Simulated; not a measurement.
# BGeH₅O: inputs that go wrong

Aim: try 3 inputs for BGeH₅O as typed, read how each ends, and find what has to change.

Program: an electronic-structure code, Gaussian basis. Level of theory: the settings change from run to run. These are calculated values, not measurements.

**1. The molecule**

An earlier PBE0-D4 in a triple-zeta def2 set relaxation fixed the geometry.

SMILES `[BH2][GeH2][OH]`, 8 atoms, charge 0, spin multiplicity 1.

Atoms are counted from 1 here; the program's logs count them from 0.

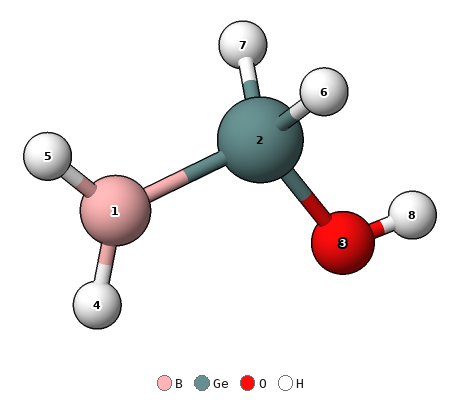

The geometry (boron pink, germanium teal, oxygen red, hydrogen white); atoms are numbered from 1 in the order of the file.

**2. Attempt 1**

Input file in.yaml:

```yaml
crystal:
  periodic: [false, false, false]
  atoms:
    - {symbol: B, position_ang: [-1.134121, 0.674947, -0.808128]}
    - {symbol: Ge, position_ang: [0.537483, 0.067198, 0.210213]}
    - {symbol: O, position_ang: [0.278784, -1.621944, 0.747033]}
    - {symbol: H, position_ang: [-2.065375, -0.053110, -0.965532]}
    - {symbol: H, position_ang: [-1.180121, 1.781537, -1.255947]}
    - {symbol: H, position_ang: [0.818140, 0.946309, 1.454034]}
    - {symbol: H, position_ang: [1.809630, 0.119031, -0.671781]}
    - {symbol: H, position_ang: [1.027781, -1.970968, 1.234208]}
basis:
  gaussian: {orbitals: cc-pVTZ, final_grid: {core_spheres: 1, valence_spheres: 1, degree: 5}}
magnetization: {spin_polarized: true, initial_magnetization: 0}
hamiltonian: {xc: {name: wB97M-V}}
accuracy: high
output: {forces: true}
```

Launch:

```sh
$ dft run in.yaml --threads 2 --pin off --events-out ev --progress --plain --max-ram 4352MiB
```

The program printed, cut to the lines that bear on the results:

```text
Functional definition: wB97M-V
  name "wB97M-V"
  cite "Mardirossian & Head-Gordon, J. Chem. Phys. 144, 214110 (2016) doi:10.1063/1.4952647"
  cite "Becke, J. Chem. Phys. 107, 8554 (1997) doi:10.1063/1.475007"
  cite "Vydrov & Van Voorhis, J. Chem. Phys. 133, 244103 (2010) doi:10.1063/1.3521275"
  # Of w^i u^j: cxij and so on, Table III.
[...]
  gx(w, u) = 1 - cx + cx01*u + cx10*w
  gss(w, u) = css00 + css04*u^4 + css10*w + css20*w^2 + css43*w^4*u^3
  gos(w, u) = cos00 + cos10*w + (cos20 + cos21*u)*w^2 + (cos60 + cos61*u)*w^6
[...]
      + integral(e_c_pw_mod_opposite_spin*gos(b97_w_opposite, b97_u_opposite)) + vv10(b, c)
2958 factors; integrals over basis functions are off by at most 4.1e-9 eV
428 factors; integrals over basis functions are off by at most 2.6e-9 eV
[...]
mean field -59309.94651296 eV, -2179.6003326258 hartree, gradient 9.9e-8 eV, S^2 0.000000; 0 other end points of the search recorded, 0 dependent functions left out
[...]
reference -59309.94652225 eV, -2179.6003329670 hartree; 25, 25 occupied and 148, 148 virtual orbitals, 2958 factors
Total energy: -59309.94652225 eV, -2179.6003329670 hartree
Atom 0 at    -1.134121     0.674947    -0.808128 Å, force    -0.929150     2.454521    -1.384569 eV/Å
Atom 1 at     0.537483     0.067198     0.210213 Å, force     1.333373    -0.770158     0.919800 eV/Å
Atom 2 at     0.278784    -1.621944     0.747033 Å, force     5.254092    -1.393100     3.002364 eV/Å
Atom 3 at    -2.065375    -0.053110    -0.965532 Å, force     0.774766     0.862173     0.031263 eV/Å
Atom 4 at    -1.180121     1.781537    -1.255947 Å, force    -0.025202    -2.564992     0.979313 eV/Å
Atom 5 at     0.818140     0.946309     1.454034 Å, force    -0.439194    -0.529847    -1.328602 eV/Å
Atom 6 at     1.809630     0.119031    -0.671781 Å, force    -1.342765     0.223293     0.614778 eV/Å
Atom 7 at     1.027781    -1.970968     1.234208 Å, force    -4.625919     1.718110    -2.834347 eV/Å
Dipole moment:     0.127039     0.048026     0.041750 e Å
```

Run time: 85 s. Hardware: 2 threads of Arm Neoverse V1, shared host; peak memory 1.1 GiB.

What is wrong: The run converged, but a converged run isn't a right one. The integration grid is far too coarse. Its energy carries the error of the grid. Cure: drop final_grid and take the default grid.

**3. Attempt 2**

Input file in.yaml:

```yaml
crystal:
  periodic: [false, false, false]
  atoms:
    - {symbol: B, position_ang: [-1.134121, 0.674947, -0.808128]}
    - {symbol: Ge, position_ang: [0.537483, 0.067198, 0.210213]}
    - {symbol: O, position_ang: [0.278784, -1.621944, 0.747033]}
    - {symbol: H, position_ang: [-2.065375, -0.053110, -0.965532]}
    - {symbol: H, position_ang: [-1.180121, 1.781537, -1.255947]}
    - {symbol: H, position_ang: [0.818140, 0.946309, 1.454034]}
    - {symbol: H, position_ang: [1.809630, 0.119031, -0.671781]}
    - {symbol: H, position_ang: [1.027781, -1.970968, 1.234208]}
basis:
  gaussian: {orbitals: "6-31G*"}
magnetization: {spin_polarized: true, initial_magnetization: 1}
hamiltonian: {xc: {name: wB97X-V}}
accuracy: high
output: {forces: true}
```

Launched as before.

The program printed:

```text
Error: a molecule whose nuclei and cores have a total charge of 50 cannot have a net charge of 0 together with 1 unpaired electrons
```

Run time: 0.05 s. Hardware: 2 threads of Arm Neoverse V1, shared host.

**Diagnosis.** Refused before any calculation. The number of unpaired electrons doesn't fit the electron count. To mend it, make charge and initial_magnetization agree: an even electron count takes an even number of unpaired electrons.

**4. Attempt 3**

Input file in.yaml:

```yaml
crystal:
  periodic: [false, false, false]
  atoms:
    - {symbol: B, position_ang: [-1.134121, 0.674947, -0.808128]}
    - {symbol: Ge, position_ang: [0.537483, 0.067198, 0.210213]}
    - {symbol: O, position_ang: [0.278784, -1.621944, 0.747033]}
    - {symbol: H, position_ang: [-2.065375, -0.053110, -0.965532]}
    - {symbol: H, position_ang: [-1.180121, 1.781537, -1.255947]}
    - {symbol: H, position_ang: [0.818140, 0.946309, 1.454034]}
    - {symbol: H, position_ang: [1.809630, 0.119031, -0.671781]}
    - {symbol: H, position_ang: [1.027781, -1.970968, 1.234208]}
basis:
  gaussian: {orbitals: ANO-RCC-VTZP, final_grid: {core_spheres: 1, valence_spheres: 1, degree: 1}}
hamiltonian: {xc: {name: wB97M-V}}
scf: {lower_state_search: off}
```

Same command.

The program printed, cut to the lines that bear on the results:

```text
Functional definition: wB97M-V
  name "wB97M-V"
  cite "Mardirossian & Head-Gordon, J. Chem. Phys. 144, 214110 (2016) doi:10.1063/1.4952647"
  cite "Becke, J. Chem. Phys. 107, 8554 (1997) doi:10.1063/1.475007"
  cite "Vydrov & Van Voorhis, J. Chem. Phys. 133, 244103 (2010) doi:10.1063/1.3521275"
  # Of w^i u^j: cxij and so on, Table III.
[...]
  gx(w, u) = 1 - cx + cx01*u + cx10*w
  gss(w, u) = css00 + css04*u^4 + css10*w + css20*w^2 + css43*w^4*u^3
  gos(w, u) = cos00 + cos10*w + (cos20 + cos21*u)*w^2 + (cos60 + cos61*u)*w^6
[...]
      + integral(e_c_pw_mod_opposite_spin*gos(b97_w_opposite, b97_u_opposite)) + vv10(b, c)
[...]
1254 factors; their error is unknown
323 factors; integrals over basis functions are off by at most 2.7e-5 eV
[...]
a density is far from that of the atoms, so the factors are made again for it
1331 factors; integrals over basis functions are off by at most 3.1e-4 eV
327 factors; integrals over basis functions are off by at most 2.6e-5 eV
mean field -60067.18678613 eV, -2207.4283993888 hartree, gradient 1.7e-6 eV, S^2 0.000000; 0 other end points of the search recorded, 0 dependent functions left out
reference -60067.18683969 eV, -2207.4284013572 hartree; 25, 25 occupied and 148, 148 virtual orbitals, 1331 factors
Total energy: -60067.18683969 eV, -2207.4284013572 hartree
Relativity: scalar
Checks for a lower state left out: stability, starts, cluster_reference, orbital_swaps, neighbouring_geometries, increment
```

Wall time 58 s (2 threads of Arm Neoverse V1, shared host); peak memory 0.55 GiB.

**Diagnosis.** It ended without an error, which proves nothing about the input. The integration grid is far too coarse. Its energy carries the error of the grid. Fix: drop final_grid and take the default grid.

**5. How the tries ended**

| attempt | level | ended | cause | time |
| --- | --- | --- | --- | --- |
| 1 | wB97M-V/cc-pVTZ | converged | the integration grid is far too coarse | 85 s |
| 2 | wB97X-V/6-31G* | refused | the number of unpaired electrons doesn't fit the electron count | 0.05 s |
| 3 | wB97M-V/ANO-RCC-VTZP | converged | the integration grid is far too coarse | 58 s |

**Reading.** 2 converged, 1 refused. A refusal costs next to no computing time. The dangerous case is the input that converges on a wrong geometry, charge, spin, basis or grid: often only a look at the input shows it.
